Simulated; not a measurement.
# NaF (Villiaumite): what the settings do to the optical spectrum

How far do the settings move the optical read-outs of NaF (Villiaumite)?

Calculated with an electronic-structure code; DFT, PBE, plane-wave PAW, default files, scalar-relativistic, independent-particle optical response without local fields.

In doubt: masses and optical values from hybrid runs of this build are listed as unsure, which bears on optical spectra.

### 1. Starting point

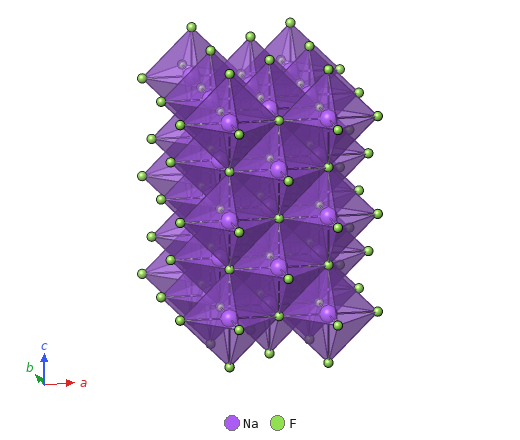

Start, viewed slightly off an axis; sodium purple, fluorine green. 1×2×2 cells are drawn. This picture shows the conventional cell, with its axes. Some periodic images of atoms are drawn too.

### 2. Spectrum

The spectrum is a sum over vertical transitions between filled and empty bands at the fixed density, so many empty bands are needed.

The input, input.yaml:

```yaml
crystal:
  lattice:
    - [0.0, 2.32, 2.32]
    - [2.32, 0.0, 2.32]
    - [2.32, 2.32, 0.0]
  atoms:
    - { symbol: Na, position: [0.0, 0.0, 0.0] }
    - { symbol: F, position: [0.5, 0.5, 0.5] }
kpoints:
  mp_grid: { grid: [8, 8, 8] }
scf:
  occupations: { method: fixed }
hamiltonian:
  xc: pbe
  pseudopotentials: { kind: paw }
output:
  optics:
    e_range: [0, 20]
    de: 0.05
    sigma: 0.15
    nscf_kmesh: { grid: [10, 10, 10] }
    bands: { spectra_wanted_up_to: 20 }
```

Run with:

```
> dft run input.yaml --threads 4 --pin off --max-ram 8192MiB --backend cpu --events-out ev --progress --plain --runs-dir out
```

Numbers of over 12 decimals in the logs are rounded to 6 here.

What it wrote:

```text
[...]
Crystal: 2 atoms, lattice volume = 24.974 Å³
Basis set: ecut = 420 eV, 531 PW (Γ)
Bands: 12, of which v1, the nominal top of the filled ones, is band 8 counted from 1 (7 counted from 0)
[...]
Space group: Fm-3m (ITA 225), of the structure as read, at distance tolerance 2.9e-5 Å
k-points: 29 of 512
[...]
preconditioner: auto → none  [insulator: Δε(μ)=6.290 eV  Ē_g=26.381 eV  n_scr=8 (ndim 8)  ℏωp=27.8 eV  f_vac=0.108  ε∞_Penn≈2.1]
[...]
SCF 1 converged in 9 iterations: F = -2297.425309 eV  dr2 = 5.37e-12
[...]
SCF converged after 9 iterations
Free energy (F): -2297.425309 eV
[...]
Fermi energy:    0.991487 eV
[...]
(head of the table of spectra)
# eps_inf(xx yy zz) = 1.909672 1.909672 1.909672
# eps_inf_bands = all
# eps_inf_summed_bands(xx yy zz) = 1.827415 1.827415 1.827415
# eps_inf_completed(xx yy zz) = 1.909672 1.909672 1.909672
# k_sum = mesh_cells
# eps2_relative_error = 0.0016
# eps_inf_relative_error = 0.0048
# f_sum_n_eff(xx yy zz) = 5.887200 5.887200 5.887200 of n_electrons = 16.000000
# f_sum_n_eff_momentum_only(xx yy zz) = 4.309821 4.309821 4.309821
# n_bands = 20
# n_bands_set_by = photon_energy
# valid_up_to_ev = 31.971932
# evaluated_top_ev = 86.900000
# all_electron_strengths = true
# band_completion = completed
# lanczos_steps = 6
# wanted_up_to_ev = 20.000000
# change_inside_cells = 0.0003 (estimated)
```

Wall time 2.3 s (4 threads of Arm Neoverse V1, shared host); peak memory 0.47 GiB; 7.5 s of CPU time.

Read-outs, printed or worked out from the files:

```
electronic dielectric constant ε∞, mean over x, y and z (by symmetry where fewer were run) : 1.910
absorption onset, first axis (α over 10⁴ cm⁻¹, or the direct gap if that lies higher)      : 6.295 eV
main peak of Im epsilon, first axis                                                        : 13.83 eV
least direct gap on the mesh                                                               : 6.295 eV
bands summed                                                                               : 20
spectra valid up to                                                                        : 31.97 eV
program's estimate of the k-sum error in Im epsilon                                        : 0.16 %
electrons in the f-sum                                                                     : 5.887
```

The Im ε, any direction has structure finer than the step of the table below, so its rows give means over 1 eV, whole bins alone (the curve runs from 0 to 20 eV). Peaks (eV: height): 11.1: 1.18, 13.8: 2.58.

Table of Im ε, any direction by photon energy; means over each step:

| photon energy (eV) | Im ε, any direction |
| --- | --- |
| 5 | 0 |
| 6 | 0.0477 |
| 7 | 0.497 |
| 8 | 0.672 |
| 9 | 0.753 |
| 10 | 0.839 |
| 11 | 1.06 |
| 12 | 0.851 |
| 13 | 0.730 |
| 14 | 1.83 |
| 15 | 0.920 |
| 16 | 0.841 |
| 17 | 0.763 |
| 18 | 0.713 |
| 19 | 0.969 |

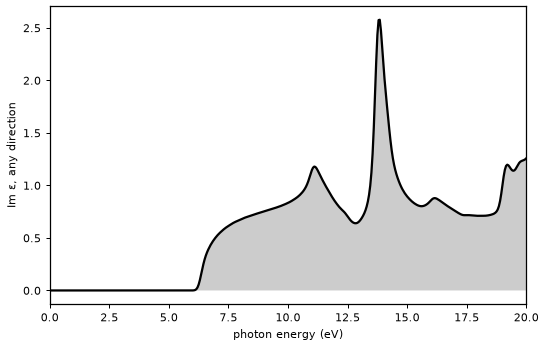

Im ε, any direction against photon energy.

### 3. Base functional on a coarse mesh, 8×8×8

A hybrid is affordable only on a coarse mesh and without interpolation, so the base functional is run as a yardstick in that way too.

input.yaml, the sections that differ from step 2:

```yaml
kpoints:
  mp_grid: { grid: [6, 6, 6] }
scf:
  occupations: { method: fixed }
  n_extra_bands: 12
output:
  optics:
    e_range: [0, 12]
    de: 0.05
    sigma: 0.2
    nscf_kmesh: { grid: [8, 8, 8] }
    kdotp_interpolation: "off"
    bands: scf
# crystal, hamiltonian: as in step 2
```

What it wrote:

```text
[...]
Crystal: 2 atoms, lattice volume = 24.974 Å³
Basis set: ecut = 420 eV, 531 PW (Γ)
Bands: 20, of which v1, the nominal top of the filled ones, is band 8 counted from 1 (7 counted from 0)
[...]
k-points: 16 of 216
[...]
SCF 1 converged in 9 iterations: F = -2297.425484 eV  dr2 = 4.86e-12
[...]
SCF converged after 9 iterations
Free energy (F): -2297.425484 eV
[...]
Fermi energy:    0.991547 eV
[...]
(head of the table of spectra)
# eps_inf(xx yy zz) = 1.827475 1.827475 1.827475
# eps_inf_bands = summed_by_request
# eps_inf_summed_bands(xx yy zz) = 1.827475 1.827475 1.827475
# k_sum = mesh_points (output.optics.kdotp_interpolation: off)
# eps_inf_relative_error = 0.0013
# f_sum_n_eff(xx yy zz) = 5.889493 5.889493 5.889493 of n_electrons = 16.000000
# f_sum_n_eff_momentum_only(xx yy zz) = 4.312527 4.312527 4.312527
# n_bands = 20
# valid_up_to_ev = 31.821884
# evaluated_top_ev = 85.500000
# all_electron_strengths = true
```

Run time: 0.94 s. Hardware: 4 threads; peak memory 0.27 GiB; 2.5 s of CPU time.

Numbers from this step:

- electronic dielectric constant ε∞, mean over x, y and z (by symmetry where fewer were run): 1.827
- spectra valid up to: 31.82 eV
- electrons in the f-sum: 5.889

The sum runs over mesh points 0.29 Å⁻¹ apart with no interpolation, so peaks are partly noise of the mesh and static values carry its error.

The runs together. Table of Im ε by photon energy; read off at these points:

| photon energy (eV) | base run | base functional on a coarse mesh, 8×8×8 |
| --- | --- | --- |
| 4.0 | 0 | 0 |
| 6.0 | 2.9e-4 | 0.0163 |
| 8.0 | 0.675 | 0.656 |
| 10.0 | 0.834 | 0.679 |
| 11.0 | 1.15 | 1.74 |
| 11.1 | 1.18 | 1.64 |
| 12.0 | 0.839 | 0.977 |
| 14.0 | 2.16 | - |
| 16.0 | 0.858 | - |
| 18.0 | 0.711 | - |
| 20.0 | 1.26 | - |

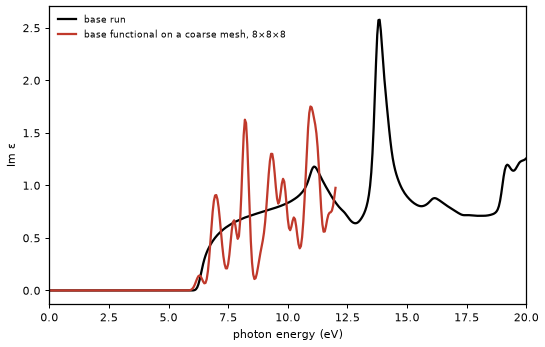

Im ε, plotted against photon energy.

ε∞ goes from 1.91 to 1.83 and the least direct gap stays at 6.29 eV, in 41 % of the base run's time. The lines are 0.2 eV wide here and 0.15 eV there, which moves peaks by itself. This run lacks the estimate for the higher bands; the summed bands alone gave 1.83 in the other.

### 4. Hybrid HSE06

With a share of exact exchange the empty bands move up; the electron-hole attraction is still left out at this level.

This step: DFT, HSE06, plane-wave PAW, default files, scalar-relativistic, independent-particle optical response without local fields.

input.yaml, as its differences from that of step 3:

```diff
@@ -14,3 +14,3 @@
 hamiltonian:
-  xc: pbe
+  xc: hse06
   pseudopotentials: { kind: paw }
@@ -22,3 +22,2 @@
     nscf_kmesh: { grid: [8, 8, 8] }
-    kdotp_interpolation: "off"
     bands: scf
```

What it wrote:

```text
[...]
Crystal: 2 atoms, lattice volume = 24.974 Å³
Basis set: ecut = 420 eV, 531 PW (Γ)
Bands: 20, of which v1, the nominal top of the filled ones, is band 8 counted from 1 (7 counted from 0)
[...]
k-points: 16 of 216
[...]
SCF 3 converged in 6 iterations: F = -2297.435995 eV  dr2 = 4.48e-13
[...]
SCF 4 converged in 2 iterations: F = -2297.435995 eV  dr2 = 4.17e-12
[...]
Free energy (F): -2297.435995 eV
[...]
Fermi energy:    -0.693321 eV
[...]
(head of the table of spectra)
# eps_inf(xx yy zz) = 1.651850 1.651850 1.651850
# eps_inf_bands = summed_by_request
# eps_inf_summed_bands(xx yy zz) = 1.651850 1.651850 1.651850
# k_sum = mesh_points (a hybrid's exchange is known at the k-points alone)
# f_sum_n_eff(xx yy zz) = 6.333872 6.333872 6.333872 of n_electrons = 16.000000
# f_sum_n_eff_momentum_only(xx yy zz) = 3.817068 3.817068 3.817068
# n_bands = 20
# valid_up_to_ev = 27.596689
# evaluated_top_ev = 91.200000
# all_electron_strengths = true
```

Run time: 3.5 min. Hardware: 4 threads; peak memory 0.65 GiB; 14 min of CPU time.

Numbers from this step:

```
electronic dielectric constant ε∞, mean over x, y and z (by symmetry where fewer were run) : 1.652
least direct gap on the mesh                                                               : 8.457 eV
spectra valid up to                                                                        : 27.60 eV
electrons in the f-sum                                                                     : 6.334
```

The sum runs over mesh points 0.29 Å⁻¹ apart with no interpolation, so peaks are partly noise of the mesh and static values carry its error.

The Im ε has structure finer than the step of the table below, so its rows give means over 1 eV, whole bins alone (the curve runs from 0 to 12 eV). Peaks (eV: height): yardstick 7.0: 0.909, 8.2: 1.63, 9.3: 1.30, 9.8: 1.06, 10.9: 1.75; hybrid HSE06 9.2: 0.714, 10.4: 1.36, 11.6: 1.10.

The runs together. Table of Im ε by photon energy; means over each step:

| photon energy (eV) | yardstick | hybrid HSE06 |
| --- | --- | --- |
| 5 | 0 | 0 |
| 6 | 0.0477 | 0 |
| 7 | 0.481 | 0 |
| 8 | 0.814 | 0.0229 |
| 9 | 0.657 | 0.360 |
| 10 | 0.755 | 0.576 |
| 11 | 1.17 | 0.460 |

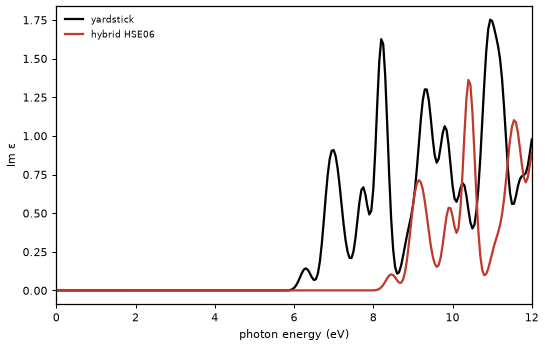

Im ε against photon energy.

Against “base functional on a coarse mesh, 8×8×8”: ε∞ goes from 1.83 to 1.65 and the least direct gap goes from 6.29 to 8.46 eV, at 226 times that run's time.

### 5. Functional LDA

The cell stays as it is, so only the potential changes with the functional.

This step: DFT, LDA, plane-wave PAW, default files, scalar-relativistic, independent-particle optical response without local fields.

The input, input.yaml:

```yaml
crystal:
  lattice:
    - [0.0, 2.32, 2.32]
    - [2.32, 0.0, 2.32]
    - [2.32, 2.32, 0.0]
  atoms:
    - { symbol: Na, position: [0.0, 0.0, 0.0] }
    - { symbol: F, position: [0.5, 0.5, 0.5] }
kpoints:
  mp_grid: { grid: [8, 8, 8] }
scf:
  occupations: { method: fixed }
hamiltonian:
  xc: lda
  pseudopotentials: { kind: paw }
output:
  optics:
    e_range: [0, 20]
    de: 0.05
    sigma: 0.15
    nscf_kmesh: { grid: [10, 10, 10] }
    bands: { spectra_wanted_up_to: 20 }
```

What it wrote:

```text
[...]
Crystal: 2 atoms, lattice volume = 24.974 Å³
Basis set: ecut = 420 eV, 531 PW (Γ)
Bands: 12, of which v1, the nominal top of the filled ones, is band 8 counted from 1 (7 counted from 0)
[...]
k-points: 29 of 512
[...]
SCF 1 converged in 8 iterations: F = -2263.059272 eV  dr2 = 1.80e-14
[...]
SCF converged after 8 iterations
Free energy (F): -2263.059272 eV
[...]
Fermi energy:    0.544771 eV
[...]
(head of the table of spectra)
# eps_inf(xx yy zz) = 1.967015 1.967015 1.967015
# eps_inf_bands = all
# eps_inf_summed_bands(xx yy zz) = 1.884304 1.884304 1.884304
# eps_inf_completed(xx yy zz) = 1.967015 1.967015 1.967015
# k_sum = mesh_cells
# eps2_relative_error = 0.0016
# eps_inf_relative_error = 0.0048
# f_sum_n_eff(xx yy zz) = 5.900090 5.900090 5.900090 of n_electrons = 16.000000
# f_sum_n_eff_momentum_only(xx yy zz) = 4.354360 4.354360 4.354360
# n_bands = 20
# n_bands_set_by = photon_energy
# valid_up_to_ev = 31.559835
# evaluated_top_ev = 85.750000
# all_electron_strengths = true
# band_completion = completed
# lanczos_steps = 6
# wanted_up_to_ev = 20.000000
# change_inside_cells = 0.0003 (estimated)
```

Wall time 2.3 s (4 threads); peak memory 0.45 GiB.

Read-outs, printed or worked out from the files:

| Quantity | Value |
| --- | --- |
| electronic dielectric constant ε∞, mean over x, y and z (by symmetry where fewer were run) | 1.967 |
| absorption onset, first axis (α over 10⁴ cm⁻¹, or the direct gap if that lies higher) | 5.957 eV |
| main peak of Im epsilon, first axis | 13.41 eV |
| least direct gap on the mesh | 5.957 eV |
| spectra valid up to | 31.56 eV |
| electrons in the f-sum | 5.900 |

The Im ε has structure finer than the step of the table below, so its rows give means over 2 eV, whole bins alone (the curve runs from 0 to 20 eV). Peaks (eV: height): base run 11.1: 1.18, 13.8: 2.58; functional LDA 10.8: 1.25, 13.4: 2.72, 19.9: 1.41.

The runs together. Table of Im ε by photon energy; means over each step:

| photon energy (eV) | base run | functional LDA |
| --- | --- | --- |
| 4 | 0 | 0 |
| 6 | 0.130 | 0.238 |
| 8 | 0.662 | 0.740 |
| 10 | 0.863 | 0.990 |
| 12 | 0.871 | 0.850 |
| 14 | 1.37 | 1.45 |
| 16 | 0.830 | 0.843 |
| 18 | 0.736 | 0.853 |

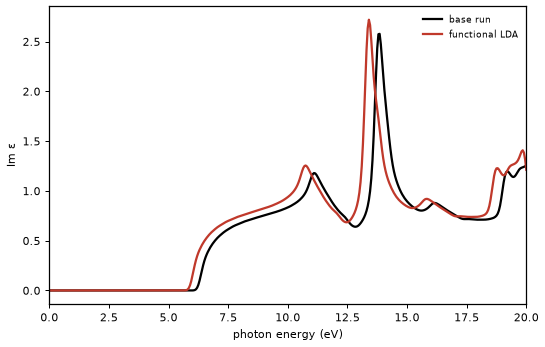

Im ε, plotted against photon energy.

ε∞ goes from 1.91 to 1.97, the least direct gap goes from 6.29 to 5.96 eV, the onset goes from 6.29 to 5.96 eV and the main peak goes from 13.8 to 13.4 eV, at about the same cost.

### 6. Functional r2SCAN

r2SCAN is a meta-GGA; through the kinetic-energy density it tends to open gaps somewhat over a GGA.

This step: DFT, r2SCAN, plane-wave PAW, default files, scalar-relativistic, independent-particle optical response without local fields.

input.yaml, as its differences from that of step 5:

```diff
@@ -13,3 +13,3 @@
 hamiltonian:
-  xc: lda
+  xc: r2scan
   pseudopotentials: { kind: paw }
```

What it wrote:

```text
[...]
Crystal: 2 atoms, lattice volume = 24.974 Å³
Basis set: ecut = 500 eV, 609 PW (Γ), exchange–correlation on 96×96×96 points (64 copies of the dense FFT grid, shifted against one another)
Bands: 12, of which v1, the nominal top of the filled ones, is band 8 counted from 1 (7 counted from 0)
[...]
k-points: 29 of 512
[...]
SCF 1 converged in 8 iterations: F = -2301.369250 eV  dr2 = 5.66e-13
[...]
SCF converged after 8 iterations
Free energy (F): -2301.369250 eV
[...]
Fermi energy:    0.357167 eV
[...]
(head of the table of spectra)
# eps_inf(xx yy zz) = 1.817374 1.817374 1.817374
# eps_inf_bands = all
# eps_inf_summed_bands(xx yy zz) = 1.734607 1.734607 1.734607
# eps_inf_completed(xx yy zz) = 1.817374 1.817374 1.817374
# k_sum = mesh_cells
# eps2_relative_error = 0.0016
# eps_inf_relative_error = 0.0055
# f_sum_n_eff(xx yy zz) = 6.022389 6.022389 6.022389 of n_electrons = 16.000000
# f_sum_n_eff_momentum_only(xx yy zz) = 4.062866 4.062866 4.062866
# n_bands = 20
# n_bands_set_by = photon_energy
# valid_up_to_ev = 33.841700
# evaluated_top_ev = 90.450000
# all_electron_strengths = true
# band_completion = completed
# lanczos_steps = 6
# wanted_up_to_ev = 20.000000
# change_inside_cells = 0.0003 (estimated)
```

It took 3.8 s on 4 threads; peak memory 0.55 GiB.

Numbers from this step:

```
electronic dielectric constant ε∞, mean over x, y and z (by symmetry where fewer were run) : 1.817
absorption onset, first axis (α over 10⁴ cm⁻¹, or the direct gap if that lies higher)      : 7.113 eV
main peak of Im epsilon, first axis                                                        : 14.63 eV
centre of weight of the strongest loss peak in the window                                  : 16.10 eV
least direct gap on the mesh                                                               : 7.113 eV
spectra valid up to                                                                        : 33.84 eV
electrons in the f-sum                                                                     : 6.022
```

The Im ε has structure finer than the step of the table below, so its rows give means over 2 eV, whole bins alone (the curve runs from 0 to 20 eV). Peaks (eV: height): base run 11.1: 1.18, 13.8: 2.58; functional r2SCAN 11.9: 1.11, 14.7: 2.45.

The runs together. The Im ε by photon energy; means over each step:

| photon energy (eV) | base run | functional r2SCAN |
| --- | --- | --- |
| 4 | 0 | 0 |
| 6 | 0.130 | 4.9e-4 |
| 8 | 0.662 | 0.440 |
| 10 | 0.863 | 0.699 |
| 12 | 0.871 | 0.922 |
| 14 | 1.37 | 1.11 |
| 16 | 0.830 | 0.834 |
| 18 | 0.736 | 0.694 |

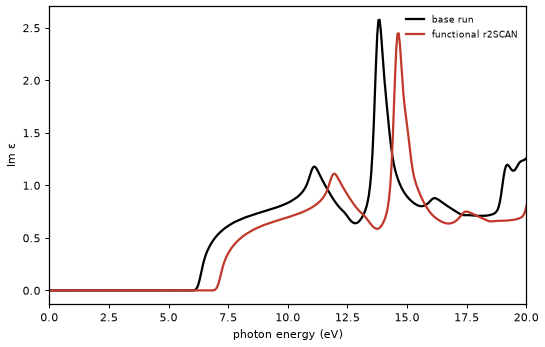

Im ε, plotted against photon energy.

ε∞ goes from 1.91 to 1.82, the least direct gap goes from 6.29 to 7.11 eV, the onset goes from 6.29 to 7.11 eV and the main peak goes from 13.8 to 14.6 eV, at 1.6 times the base run's time.

### 7. Static response with local fields, r2SCAN

Perturbation theory gives the static response with local fields and the functional's kernel, and it needs no empty bands.

This step: DFT, r2SCAN, plane-wave PAW, default files, scalar-relativistic, static field response by perturbation theory with local fields.

input.yaml, the sections that differ from step 6:

```yaml
dielectric: {}
# crystal, kpoints, scf, hamiltonian: as in step 6
# output: removed
```

What it wrote:

```text
[...]
Crystal: 2 atoms, lattice volume = 24.974 Å³
Basis set: ecut = 500 eV, 609 PW (Γ), exchange–correlation on 96×96×96 points (64 copies of the dense FFT grid, shifted against one another)
Bands: 12, of which v1, the nominal top of the filled ones, is band 8 counted from 1 (7 counted from 0)
[...]
k-points: 59 of 512 (irreducible under 8 space group operations, time reversal used)
[...]
SCF 1 converged in 7 iterations: F = -2301.369250 eV  dr2 = 1.87e-11
[...]
DFPT response loops at Γ: preconditioner auto → none (the input reference at scf.mixing.eps_inf says where Resta's filter doesn't serve); β = 0.50; Broyden in place of MSR1
SCF converged after 7 iterations
Free energy (F): -2301.369250 eV
[...]
Fermi energy:    0.357173 eV
[...]
ε∞ (high-frequency dielectric tensor):
[...]
```

Elapsed: 2.8 s, on 4 threads; peak memory 0.49 GiB; 10 s of CPU time.

This step gave:

- electronic dielectric constant ε∞, mean over x, y and z (by symmetry where fewer were run): 1.808

ε∞ with local fields:

```
1.81 0.00 0.00
0.00 1.81 0.00
0.00 0.00 1.81
```

Diagonal elements. Born, by row:

| atom | Z*xx (e) | Z*yy (e) | Z*zz (e) |
| --- | --- | --- | --- |
| Na1 | 1.006 | 1.006 | 1.006 |
| F2 | -1.006 | -1.006 | -1.006 |

The ε∞ with local fields is isotropic, 1.81.

### 8. The ladder

Missteps, static runs and runs along another axis are left out of this table.

Times are for 4 threads of Arm Neoverse V1, shared host. Results by setting:

| no. | run | electronic dielectric constant ε∞, mean over x, y and z (by symmetry where fewer were run) | least direct gap on the mesh (eV) | time | memory (GiB) |
| --- | --- | --- | --- | --- | --- |
| 1 | spectrum | 1.910 | 6.295 | 2.3 s | 0.47 |
| 2 | base functional on a coarse mesh, 8×8×8 (k not converged) | 1.827 | 6.295 | 0.94 s | 0.27 |
| 3 | hybrid HSE06 (k not converged) | 1.652 | 8.457 | 3.5 min | 0.65 |
| 4 | functional LDA | 1.967 | 5.957 | 2.3 s | 0.45 |
| 5 | functional r2SCAN | 1.817 | 7.113 | 3.8 s | 0.55 |

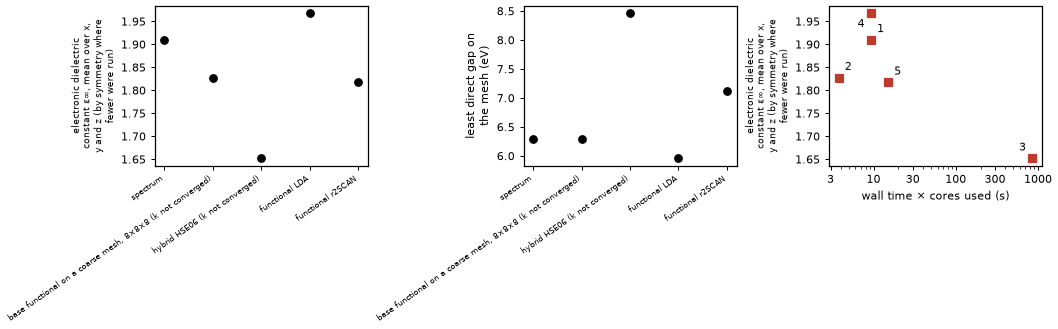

The series as plots; the last panel sets the first result against cost, with the runs numbered as in the table.

### 9. Summary of results

| Quantity | Value |
| --- | --- |
| electronic dielectric constant ε∞, mean over x, y and z (by symmetry where fewer were run) (independent particles) | 1.91 |
| absorption onset, first axis (α over 10⁴ cm⁻¹, or the direct gap if that lies higher) | 6.29 eV |
| main peak of Im epsilon, first axis | 13.8 eV |
| electronic dielectric constant ε∞, mean over x, y and z (by symmetry where fewer were run) (static response with local fields, r2SCAN) | 1.81 |

**Reading.** ε∞ moves most in “hybrid HSE06, against base functional on a coarse mesh, 8×8×8” (-10 %), “functional r2SCAN” (-5 %) and “functional LDA” (+3 %). Lines 0.15 eV wide carry a tail of absorption under the direct gap, past the threshold already at 6.24 eV. Across the runs of step 8 the electronic dielectric constant ε∞, mean over x, y and z (by symmetry where fewer were run) runs from 1.65 (hybrid HSE06 (k not converged)) to 1.97 (functional LDA), while the wall time spans a factor of 226. In the base spectrum excitons and phonon-assisted transitions are missing, and so are local fields; PBE gaps are as a rule too small, which pulls the onset down and ε∞ up. In the base run ε includes the program's bounded estimate of what the bands above those summed add.

[Logs are printed without paths, hosts, clocks, repeated set-up lines and the standing remarks that a program may print on its own settings, such as how far it seeks lower states.]

[Hosts, paths, dates, database ids (printed as entryN), source tags and the programs' standing remarks are cut or masked in the printed files.]
